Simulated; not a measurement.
# Y7C: what a guessed cell relaxes into, part 2 of 3

Aim: relax a trial structure of Y7C and see where it ends.

DFT PBE, scalar-relativistic, plane waves, PAW. The steps go on from the part before.

### 4 Rough relaxation on the coarse mesh

The input, input.yaml:

```yaml
crystal:
  lattice:
    - [0.0, 4.37058583, 4.37058583]
    - [4.37058583, 0.0, 4.37058583]
    - [4.37058583, 4.37058583, 0.0]
  atoms:
    - { symbol: "Y", position: [0.5, 0.0, 0.0] }
    - { symbol: "Y", position: [0.0, 0.5, 0.5] }
    - { symbol: "Y", position: [0.0, 0.5, 0.0] }
    - { symbol: "Y", position: [0.5, 0.0, 0.5] }
    - { symbol: "Y", position: [0.0, 0.0, 0.5] }
    - { symbol: "Y", position: [0.5, 0.5, 0.0] }
    - { symbol: "Y", position: [0.5, 0.5, 0.5] }
    - { symbol: C, position: [0.0, 0.0, 0.0] }
basis:
  ecutwfc: 420
kpoints:
  mp_grid: { grid: [4, 4, 4] }
hamiltonian:
  xc: pbe
scf:
  occupations: { method: gaussian, width: 0.1 }
  lower_state_search: "off"
output:
  forces: true
  stress: true
  eigenvalues: true
relax:
  adjacent_minimum: "off"
  f_tol: 0.04
  max_steps: 70
  cell: { stress_tol: 0.4 }
```

On the command line:

```bash
> dft run input.yaml --threads 1 --pin off --max-ram 2048MiB --backend cpu --events-out ev --progress --plain --runs-dir out
```

The log of the run:

```text
Warning: RAYON_NUM_THREADS=1 ignored (pool sized by the plan → 1); use --threads N
Engine: dft, x86_64-unknown-linux-gnu
Pseudopotentials: kind: paw
Pseudopotential: Y, paw, valence charge 11, recommended cutoff 420 eV (normal), Y.paw
Pseudopotential: C, paw, valence charge 4, recommended cutoff 420 eV (normal), C.paw
Functional definition: PBE
  parameter kappa = 0.804
  parameter beta = 0.06672455060314922
  exchange = pbe_x(kappa = kappa, mu = beta*pi^2/3)
  correlation = pbe_c(beta = beta)
Crystal: 8 atoms, lattice volume = 166.974 Å³
Basis set: ecut = 420 eV, 3287 PW (Γ), exchange–correlation on 90×90×90 points (8 copies of the dense FFT grid, shifted against one another)
Bands: 49, of which v1, the nominal top of the filled ones, is band 41 counted from 1 (40 counted from 0)
Symmetry: 48 space group operations
Space group: Fm-3m (ITA 225), of the structure as read, at distance tolerance 5.5e-5 Å
k-points: 8 of 64
Non-local potential: Y, projectors of the file, l = 0: 3, l = 1: 2, l = 2: 2, l = 3: 1
Non-local potential: C, projectors of the file, l = 0: 2, l = 1: 2, l = 2: 1
PAW form: soft (Blöchl's): semilocal exchange-correlation on the pseudo side does not see the compensation charge
PAW one-centre angular grid: Y, 590 points (default); XC on 64 Gauss nodes
PAW one-centre angular grid: C, 110 points (default); XC on 64 Gauss nodes
Initial density: superposition of atomic densities (neutral atoms: chi_scale 0, normalization atom), corrected by the library's trained network
Initial wavefunctions: pseudopotential atomic-orbital guess
Functional: x = pbe(κ = 0.804, μ = 0.2195149727645171), c = pbe(β = 0.06672455060314922)
SCF iter   1: F=—  HF=-27183.956295 eV  |F-HF|=—  |Δ(HF+E_count)|=         —  Δρ=4.79e-3  dr2=8.97e-2  ethr=1.77e-3  ⟨swp⟩=5.4  Hψ=1475  notcnv=0
preconditioner: auto → Kerker (q_TF=auto, 2.418 Å⁻¹)  [metal: Δε(μ)=0.041 eV  Ē_g=15.664 eV  σ=0.100 eV  W_gap=0.22  n_scr=50 (ndim 8)  ℏωp=23.5 eV  f_vac=0.000  D(μ)=6.82/eV (n_scr^D=58)]
SCF iter   2: F=—  HF=-27183.944175 eV  |F-HF|=—  |Δ(HF+E_count)|=   1.21e-2  Δρ=2.61e-3  dr2=2.05e-2  ethr=1.11e-4  ⟨swp⟩=1.9  Hψ=485  notcnv=0
preconditioner: auto → Resta (q_TF=auto, 2.418 Å⁻¹)  ε∞=3.2  [insulator: Δε(μ)=0.148 eV  Ē_g=15.720 eV  σ=0.100 eV  W_gap=0.53  n_scr=50 (ndim 8)  ℏωp=23.5 eV  f_vac=0.000  D(μ)=6.94/eV (n_scr^D=58)  ε∞_Penn≈3.2]
SCF iter   3: F=—  HF=-27183.940528 eV  |F-HF|=—  |Δ(HF+E_count)|=   3.65e-3  Δρ=1.32e-3  dr2=7.68e-3  ethr=2.53e-5  ⟨swp⟩=2.0  Hψ=475  notcnv=0
SCF iter   4: F=—  HF=-27183.939376 eV  |F-HF|=—  |Δ(HF+E_count)|=   1.15e-3  Δρ=3.49e-4  dr2=2.67e-4  ethr=9.48e-6  ⟨swp⟩=2.0  Hψ=465  notcnv=0
SCF iter   5: F=—  HF=-27183.939344 eV  |F-HF|=—  |Δ(HF+E_count)|=   3.20e-5  Δρ=1.41e-4  dr2=3.24e-5  ethr=3.30e-7  ⟨swp⟩=2.0  Hψ=489  notcnv=0
SCF iter   6: F=—  HF=-27183.939501 eV  |F-HF|=—  |Δ(HF+E_count)|=   1.56e-4  Δρ=2.26e-5  dr2=4.34e-7  ethr=4.00e-8  ⟨swp⟩=2.0  Hψ=474  notcnv=0
SCF iter   7: F=-27183.939501 eV  HF=-27183.939501 eV  |F-HF|=2.92e-9  |Δ(HF+E_count)|=   2.34e-7  Δρ=2.85e-6  dr2=1.17e-8  ethr=1.23e-10  ⟨swp⟩=9.1  Hψ=1464  notcnv=0
SCF 1 converged in 7 iterations: F = -27183.939501 eV  dr2 = 1.17e-8
relax step   1: F+E_penalty+E_count = -27183.93950107 eV  Δ(F+E_penalty+E_count) = +0.000e0 eV  max|allowed force component| = 2.132e-29 eV/Å  Δτ_max = 0.0000 Å  P = +17.940 GPa  Ω = 166.974 Å³  (7 SCF iters, dr2 threshold 1.00e-7 eV, accepted)
Crystal: 8 atoms, lattice volume = 192.604 Å³
Basis set: ecut = 420 eV, 3719 PW (Γ), exchange–correlation on 90×90×90 points (8 copies of the dense FFT grid, shifted against one another)
Initial density: handed on by an earlier stage of this run
Initial wavefunctions: those handed on with the density
iter 1 solved again at ethr=7.17e-4 eV; its pass at ethr=3.10e-3 eV (dr2=5.80e-1 eV) is discarded
SCF iter   1: F=—  HF=-27185.979228 eV  |F-HF|=—  |Δ(HF+E_count)|=         —  Δρ=9.33e-3  dr2=5.85e-1  ethr=7.17e-4  ⟨swp⟩=1.0  Hψ=1697  notcnv=0
preconditioner: auto → Kerker (q_TF=auto, 2.362 Å⁻¹)  [metal: Δε(μ)=0.087 eV  Ē_g=2.943 eV  σ=0.100 eV  W_gap=0.46  n_scr=50 (ndim 8)  ℏωp=13.4 eV  f_vac=0.000  D(μ)=7.68/eV (n_scr^D=58)]
SCF iter   2: F=—  HF=-27185.903497 eV  |F-HF|=—  |Δ(HF+E_count)|=   7.57e-2  Δρ=4.35e-3  dr2=8.18e-2  ethr=7.17e-4  ⟨swp⟩=2.0  Hψ=491  notcnv=0
SCF iter   3: F=—  HF=-27185.888843 eV  |F-HF|=—  |Δ(HF+E_count)|=   1.47e-2  Δρ=1.96e-3  dr2=2.87e-2  ethr=1.01e-4  ⟨swp⟩=2.0  Hψ=471  notcnv=0
SCF iter   4: F=—  HF=-27185.882918 eV  |F-HF|=—  |Δ(HF+E_count)|=   5.92e-3  Δρ=7.02e-4  dr2=2.28e-3  ethr=3.54e-5  ⟨swp⟩=2.0  Hψ=463  notcnv=0
SCF iter   5: F=—  HF=-27185.882367 eV  |F-HF|=—  |Δ(HF+E_count)|=   5.51e-4  Δρ=1.61e-4  dr2=6.56e-5  ethr=2.81e-6  ⟨swp⟩=2.0  Hψ=500  notcnv=0
SCF iter   6: F=—  HF=-27185.882557 eV  |F-HF|=—  |Δ(HF+E_count)|=   1.89e-4  Δρ=3.74e-5  dr2=3.95e-6  ethr=8.10e-8  ⟨swp⟩=2.0  Hψ=672  notcnv=0
SCF iter   7: F=-27185.882557 eV  HF=-27185.882557 eV  |F-HF|=6.47e-8  |Δ(HF+E_count)|=   1.00e-8  Δρ=7.19e-6  dr2=1.45e-7  ethr=9.88e-10  ⟨swp⟩=7.4  Hψ=1520  notcnv=0
SCF 2 converged in 7 iterations: F = -27185.882557 eV  dr2 = 1.45e-7
relax step   2: F+E_penalty+E_count = -27185.88255686 eV  Δ(F+E_penalty+E_count) = -1.943e0 eV  max|allowed force component| = 1.814e-29 eV/Å  Δτ_max = 0.0000 Å  P = +7.445 GPa  Ω = 192.604 Å³  energy of the carried Pulay correction = -4.892e-3 eV  (7 SCF iters, dr2 threshold 8.00e-7 eV, accepted)
Crystal: 8 atoms, lattice volume = 216.051 Å³
Basis set: ecut = 420 eV, 4279 PW (Γ), exchange–correlation on 90×90×90 points (8 copies of the dense FFT grid, shifted against one another)
iter 1 solved again at ethr=5.05e-4 eV; its pass at ethr=3.10e-3 eV (dr2=4.09e-1 eV) is discarded
SCF iter   1: F=—  HF=-27186.564201 eV  |F-HF|=—  |Δ(HF+E_count)|=         —  Δρ=7.23e-3  dr2=4.11e-1  ethr=5.05e-4  ⟨swp⟩=1.0  Hψ=1785  notcnv=0
preconditioner: auto → Kerker (q_TF=auto, 2.317 Å⁻¹)  [metal: Δε(μ)=0.041 eV  Ē_g=2.739 eV  σ=0.100 eV  W_gap=0.23  n_scr=58 (ndim 8)  ℏωp=12.6 eV  f_vac=0.000  D(μ)=7.93/eV (n_scr^D=58)]
SCF iter   2: F=—  HF=-27186.518965 eV  |F-HF|=—  |Δ(HF+E_count)|=   4.52e-2  Δρ=3.43e-3  dr2=4.23e-2  ethr=5.05e-4  ⟨swp⟩=2.0  Hψ=490  notcnv=0
SCF iter   3: F=—  HF=-27186.512756 eV  |F-HF|=—  |Δ(HF+E_count)|=   6.21e-3  Δρ=1.61e-3  dr2=2.16e-2  ethr=5.22e-5  ⟨swp⟩=2.0  Hψ=485  notcnv=0
SCF iter   4: F=—  HF=-27186.508031 eV  |F-HF|=—  |Δ(HF+E_count)|=   4.73e-3  Δρ=4.42e-4  dr2=1.10e-3  ethr=2.66e-5  ⟨swp⟩=2.0  Hψ=465  notcnv=0
SCF iter   5: F=—  HF=-27186.507802 eV  |F-HF|=—  |Δ(HF+E_count)|=   2.29e-4  Δρ=1.24e-4  dr2=3.42e-5  ethr=1.35e-6  ⟨swp⟩=2.0  Hψ=500  notcnv=0
SCF iter   6: F=—  HF=-27186.508000 eV  |F-HF|=—  |Δ(HF+E_count)|=   1.98e-4  Δρ=2.65e-5  dr2=1.60e-6  ethr=4.23e-8  ⟨swp⟩=2.9  Hψ=723  notcnv=0
SCF iter   7: F=-27186.508000 eV  HF=-27186.508000 eV  |F-HF|=1.28e-8  |Δ(HF+E_count)|=   2.99e-7  Δρ=5.12e-6  dr2=6.56e-8  ethr=9.88e-10  ⟨swp⟩=6.2  Hψ=1385  notcnv=0
SCF 3 converged in 7 iterations: F = -27186.508000 eV  dr2 = 6.56e-8
relax step   3: F+E_penalty+E_count = -27186.50800003 eV  Δ(F+E_penalty+E_count) = -6.254e-1 eV  max|allowed force component| = 2.069e-29 eV/Å  Δτ_max = 0.0000 Å  P = +1.527 GPa  Ω = 216.051 Å³  energy of the carried Pulay correction = -8.799e-3 eV  (7 SCF iters, dr2 threshold 8.00e-7 eV, accepted)
Crystal: 8 atoms, lattice volume = 223.049 Å³
Basis set: ecut = 420 eV, 4285 PW (Γ), exchange–correlation on 90×90×90 points (8 copies of the dense FFT grid, shifted against one another)
iter 1 solved again at ethr=4.29e-5 eV; its pass at ethr=3.10e-3 eV (dr2=3.48e-2 eV) is discarded
SCF iter   1: F=—  HF=-27186.547371 eV  |F-HF|=—  |Δ(HF+E_count)|=         —  Δρ=2.02e-3  dr2=3.54e-2  ethr=4.29e-5  ⟨swp⟩=1.9  Hψ=1655  notcnv=0
preconditioner: auto → Kerker (q_TF=auto, 2.304 Å⁻¹)  [metal: Δε(μ)=0.058 eV  Ē_g=2.669 eV  σ=0.100 eV  W_gap=0.31  n_scr=58 (ndim 8)  ℏωp=12.4 eV  f_vac=0.000  D(μ)=6.88/eV (n_scr^D=58)]
SCF iter   2: F=—  HF=-27186.543681 eV  |F-HF|=—  |Δ(HF+E_count)|=   3.69e-3  Δρ=9.87e-4  dr2=3.81e-3  ethr=4.29e-5  ⟨swp⟩=2.0  Hψ=471  notcnv=0
SCF iter   3: F=—  HF=-27186.543147 eV  |F-HF|=—  |Δ(HF+E_count)|=   5.35e-4  Δρ=4.46e-4  dr2=1.91e-3  ethr=4.70e-6  ⟨swp⟩=2.0  Hψ=484  notcnv=0
SCF iter   4: F=—  HF=-27186.542728 eV  |F-HF|=—  |Δ(HF+E_count)|=   4.18e-4  Δρ=1.21e-4  dr2=9.23e-5  ethr=2.36e-6  ⟨swp⟩=2.0  Hψ=467  notcnv=0
SCF iter   5: F=—  HF=-27186.542901 eV  |F-HF|=—  |Δ(HF+E_count)|=   1.73e-4  Δρ=3.54e-5  dr2=2.84e-6  ethr=1.14e-7  ⟨swp⟩=2.0  Hψ=479  notcnv=0
SCF iter   6: F=-27186.542902 eV  HF=-27186.542902 eV  |F-HF|=1.75e-8  |Δ(HF+E_count)|=   8.52e-7  Δρ=6.93e-6  dr2=1.10e-7  ethr=9.88e-10  ⟨swp⟩=6.2  Hψ=1443  notcnv=0
SCF 4 converged in 6 iterations: F = -27186.542902 eV  dr2 = 1.10e-7
relax step   4: F+E_penalty+E_count = -27186.54290186 eV  Δ(F+E_penalty+E_count) = -3.490e-2 eV  max|allowed force component| = 1.475e-29 eV/Å  Δτ_max = 0.0000 Å  P = +0.147 GPa  Ω = 223.049 Å³  energy of the carried Pulay correction = -9.876e-3 eV  (6 SCF iters, dr2 threshold 8.00e-7 eV, accepted)
Basis set: ecut = 420 eV, 4285 PW (Γ), exchange–correlation on 96×96×96 points (8 copies of the dense FFT grid, shifted against one another)
Initial wavefunctions: pseudopotential atomic-orbital guess (no wavefunctions were taken with the density)
iter 1 solved again at ethr=1.03e-6 eV; its pass at ethr=3.10e-3 eV (dr2=8.37e-4 eV) is discarded
SCF iter   1: F=—  HF=-27186.572778 eV  |F-HF|=—  |Δ(HF+E_count)|=         —  Δρ=6.71e-4  dr2=7.41e-4  ethr=1.03e-6  ⟨swp⟩=3.4  Hψ=2420  notcnv=0
preconditioner: auto → Kerker (q_TF=auto, 2.304 Å⁻¹)  [metal: Δε(μ)=0.024 eV  Ē_g=2.650 eV  σ=0.100 eV  W_gap=0.13  n_scr=58 (ndim 8)  ℏωp=12.4 eV  f_vac=0.000  D(μ)=6.54/eV (n_scr^D=58)]
SCF iter   2: F=—  HF=-27186.573001 eV  |F-HF|=—  |Δ(HF+E_count)|=   2.23e-4  Δρ=3.04e-4  dr2=1.35e-4  ethr=9.15e-7  ⟨swp⟩=2.0  Hψ=486  notcnv=0
SCF iter   3: F=—  HF=-27186.573068 eV  |F-HF|=—  |Δ(HF+E_count)|=   6.66e-5  Δρ=1.88e-4  dr2=1.31e-5  ethr=1.66e-7  ⟨swp⟩=2.0  Hψ=467  notcnv=0
SCF iter   4: F=—  HF=-27186.573138 eV  |F-HF|=—  |Δ(HF+E_count)|=   7.05e-5  Δρ=4.05e-6  dr2=3.80e-8  ethr=1.61e-8  ⟨swp⟩=2.0  Hψ=492  notcnv=0
SCF iter   5: F=—  HF=-27186.572914 eV  |F-HF|=—  |Δ(HF+E_count)|=   2.24e-4  Δρ=9.84e-7  dr2=5.66e-9  ethr=6.32e-12  ⟨swp⟩=9.5  Hψ=1544  notcnv=0
SCF iter   6: F=-27186.572914 eV  HF=-27186.572914 eV  |F-HF|=3.02e-10  |Δ(HF+E_count)|=  3.64e-12  Δρ=2.97e-7  dr2=5.55e-10  ethr=6.32e-12  ⟨swp⟩=3.9  Hψ=1040  notcnv=0
SCF 5 converged in 6 iterations: F = -27186.572914 eV  dr2 = 5.55e-10
relax step   5: F+E_penalty+E_count = -27186.57291406 eV  Δ(F+E_penalty+E_count) = -3.001e-2 eV  max|allowed force component| = 1.396e-29 eV/Å  Δτ_max = 0.0000 Å  P = +0.292 GPa  Ω = 223.049 Å³  stress off target by 2.92e-1 GPa  SCF on the basis re-selected at this cell (its energy is not comparable with the rows above)  (6 SCF iters)
basis re-selected at this cell: Δ(F+E_penalty+E_count) = -3.001e-2 eV, ΔP = +0.145 GPa vs the last step (what re-selecting the basis moved, of the pressure what is left beyond the Pulay correction that the steps carried, after the strain that the cell walked since its last selection, with what the two solves' SCF thresholds leave and, on support functions, any second-order correction that the steps lacked; it is no measure of the basis error at this ecutwfc). The dense FFT grid was sized anew with the basis: this SCF ran on 48×48×48 points, the steps before it on 45×45×45, so part of this shift can come from that change (see relax.cell in the input reference). This SCF's stress stands 2.92e-1 GPa from its target on what of the cell is left free (relax.cell.stress_tol is 4.00e-1 GPa) and its largest allowed force component is 1.40e-29 eV/Å (relax.f_tol is 4.00e-2 eV/Å): within both
SCF converged after 6 iterations
Free energy (F): -27186.572914 eV
Harris-Foulkes:  -27186.572914 eV  (|F-HF|=3.02e-10)
Internal energy: -27186.540168 eV  (E = F + TS)
E sigma→0 (E₀):  -27186.556541 eV
Entropy (-TS):   -0.032746 eV (-4.093 meV/atom)
Fermi energy:    10.020431 eV
--- Per-component energies (eV) ---
  E_band       = -778.620505
  E_kinetic    = 2217.405799
  E_local      = -4250.618862  (includes V_loc(G=0)·N_el)
  E_nonlocal   = 380.407662
  E_hartree    = 1351.086874
  E_xc         = -1258.586279
  E_vxc        = -1449.490189  (∫ρ·V_xc dr)
  E_paw        = -19875.882866  (= ΣΔE_a)
  E_vpaw       = -378.499095  (= ΣTr[D̂ρ^β])
  E_aug_tail   = 0.000024  (compensation charges beyond the density's cutoff)
  E_ewald      = -5750.352520
  E_smearing   = -0.032746  (= −TS)
  E_closure    = -0.000000  (closes the sum)
  Σ components = -27186.572914   (vs F -27186.572914, Δ=0.00e0)
--- Forces (eV/Å), atoms counted from 1 ---
  atom   1  Y      0.00000000    -0.00000000     0.00000000
  atom   2  Y      0.00000000    -0.00000000    -0.00000000
  atom   3  Y      0.00000000    -0.00000000     0.00000000
  atom   4  Y      0.00000000    -0.00000000    -0.00000000
  atom   5  Y      0.00000000    -0.00000000    -0.00000000
  atom   6  Y      0.00000000    -0.00000000    -0.00000000
  atom   7  Y      0.00000000    -0.00000000     0.00000000
  atom   8  C      0.00000000    -0.00000000    -0.00000000
  max |Σ_I F_I| component: 1.17e-28 eV/Å
--- Stress (GPa, compression-positive) ---
        0.291924      -0.000000      -0.000000
       -0.000000       0.291924      -0.000000
       -0.000000      -0.000000       0.291924
  P = ⅓ Tr σ = 0.2919 GPa (2.919 kbar)
--- Band table (eV; the first three rows and the last of 8) ---
  k-point 0: bands = ["-32.6283", "-32.5400", "-32.5400", "-32.5400", "-32.4995", "-32.4995", "-32.1107", "-13.1301", "-12.9764", "-12.9764", "-12.9764", "-12.9116", "-12.9116", "-12.9116", "-12.5293", "-12.5293", "-12.5293", "-12.3528", "-12.3528", "-12.3528", "-12.3286", "-12.3286", "-12.3049", "-12.3049", "-12.3049", "-12.0060", "-12.0060", "-12.0060", "1.6253", "5.7309", "7.7319", "8.0097", "8.0097", "8.0097", "8.4273", "8.4273", "9.1839", "9.1839", "9.1839", "9.3482", "9.3482", "9.3482", "10.5876", "11.0409", "11.6185", "11.6185", "11.6185", "11.6855", "11.6855"]
  k-point 1: bands = ["-32.6150", "-32.5524", "-32.5341", "-32.5341", "-32.5055", "-32.5055", "-32.1120", "-13.0628", "-12.9407", "-12.9139", "-12.9139", "-12.8662", "-12.8555", "-12.8555", "-12.5612", "-12.5612", "-12.5041", "-12.4335", "-12.3995", "-12.3995", "-12.3576", "-12.3576", "-12.3314", "-12.3158", "-12.3158", "-12.0968", "-12.0195", "-12.0195", "1.6978", "6.0480", "7.7291", "8.0668", "8.2260", "8.2260", "8.5711", "8.5711", "8.7991", "9.2155", "9.2155", "9.6995", "9.8347", "9.8347", "10.5624", "10.7621", "11.1804", "11.1804", "11.3537", "11.6135", "11.6297"]
  k-point 2: bands = ["-32.5846", "-32.5820", "-32.5199", "-32.5199", "-32.5198", "-32.5198", "-32.1132", "-12.9752", "-12.9530", "-12.8302", "-12.8302", "-12.7705", "-12.7705", "-12.6801", "-12.6152", "-12.5918", "-12.5918", "-12.5349", "-12.5349", "-12.4667", "-12.3701", "-12.3611", "-12.3611", "-12.3151", "-12.3151", "-12.2000", "-12.0330", "-12.0330", "1.7732", "6.4766", "7.4215", "8.2316", "8.2316", "8.4486", "8.8032", "9.2016", "9.2016", "9.4368", "9.4368", "9.5172", "10.3432", "10.3432", "10.4154", "10.4154", "10.4325", "10.4463", "10.9421", "11.1769", "11.1769"]
  k-point 7: bands = ["-32.5699", "-32.5699", "-32.5426", "-32.5407", "-32.5112", "-32.5112", "-32.1140", "-12.8440", "-12.8440", "-12.8161", "-12.7561", "-12.7535", "-12.7185", "-12.6730", "-12.6293", "-12.6293", "-12.6058", "-12.6058", "-12.6056", "-12.4556", "-12.4450", "-12.4062", "-12.3605", "-12.3605", "-12.3531", "-12.1210", "-12.1210", "-12.0640", "1.8195", "7.2635", "7.2635", "7.4501", "8.6950", "8.7964", "8.7964", "8.9005", "9.7810", "9.7810", "9.8851", "9.8851", "9.9668", "10.0189", "10.1514", "10.1893", "10.3397", "10.9668", "10.9668", "11.0567", "11.2987"]
--- Relaxed structure (4 steps of the walk, 4 accepted, 1 SCFs on fresh bases) ---
  F+E_penalty+E_count = -27186.57291406 eV   max|allowed force component| = 1.396e-29 eV/Å   (the final SCF, on the basis selected at the relaxed cell)
  cell:  # Å, volume = 223.0489 Å³
    - [-2.1878253666245433e-33, 4.8134523503824, 4.8134523503824]
    - [4.8134523503824, -3.3661301492316486e-33, 4.8134523503824]
    - [4.8134523503824, 4.8134523503824, -1.5286116098686759e-34]
  atoms:
    - { symbol: Y, position: [0.5, 0.0, 0.0] }
    - { symbol: Y, position: [0.0, 0.5, 0.5] }
    - { symbol: Y, position: [0.0, 0.5, 0.0] }
    - { symbol: Y, position: [0.5, 0.0, 0.5] }
    - { symbol: Y, position: [-9.194395427329108e-36, -9.194395427329108e-36, 0.5] }
    - { symbol: Y, position: [0.5, 0.5, 0.0] }
    - { symbol: Y, position: [0.5, 0.5, 0.5] }
    - { symbol: C, position: [-1.488222020328963e-36, 1.617320798067733e-36, -1.4523612491653544e-36] }
```

It took 11 s on 1 thread of Intel Xeon 6975P-C (Granite Rapids), shared host; peak memory 0.53 GiB.

Relaxation path:

| step | E - E(step 1) (eV/cell) | largest force component (eV/Å) | pressure (GPa) | volume (Å³) |
| --- | --- | --- | --- | --- |
| 1 | 0.0000 | 0.0000 | 17.94 | 166.97 |
| 2 | -1.9431 | 0.0000 | 7.45 | 192.60 |
| 3 | -2.5685 | 0.0000 | 1.53 | 216.05 |
| 4 | -2.6034 | 0.0000 | 0.15 | 223.05 |
| 5 | -2.6334 | 0.0000 | 0.29 | 223.05 |

Step 1 is the start. Step 5 repeats the geometry before it on a plane-wave basis chosen anew for that cell, so its energy need not be comparable with the rows above.

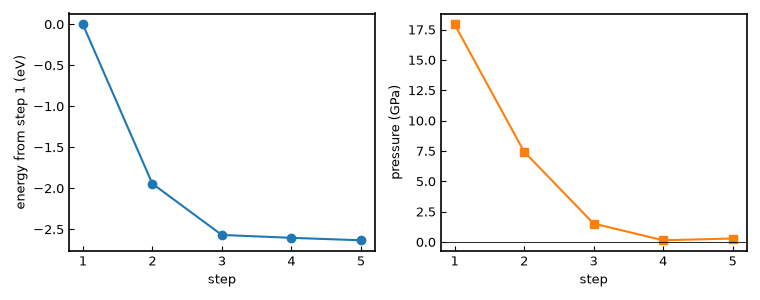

Energy and pressure along the relaxation.

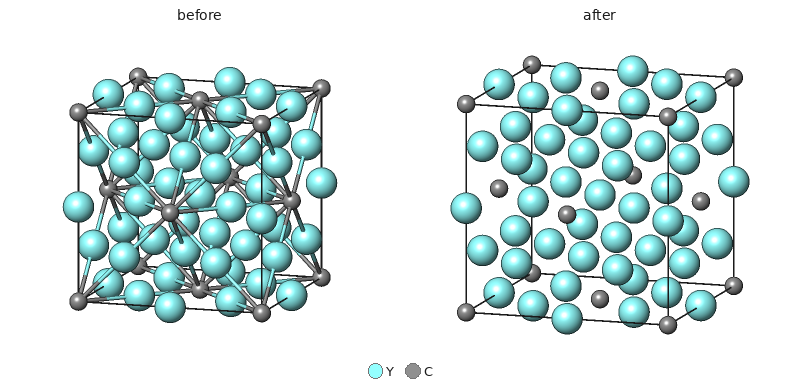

Before and after, at one scale.

Lengths and angles in the start's conventional setting:

|  | before | after | change |
| --- | --- | --- | --- |
| a (Å) | 8.741 | 9.627 | +10.1 % |
| b (Å) | 8.741 | 9.627 | +10.1 % |
| c (Å) | 8.741 | 9.627 | +10.1 % |
| volume (Å³/atom) | 20.87 | 27.88 | +33.6 % |
| shortest distance (Å) | 3.090 | 3.404 | +10.1 % |
| space group (0.01 Å) | Fm-3m | Fm-3m | same |

Forces and stress were held to the start's 48 operations: a distortion of lower symmetry was not tested.

(Part 2 of 3 ends here.)
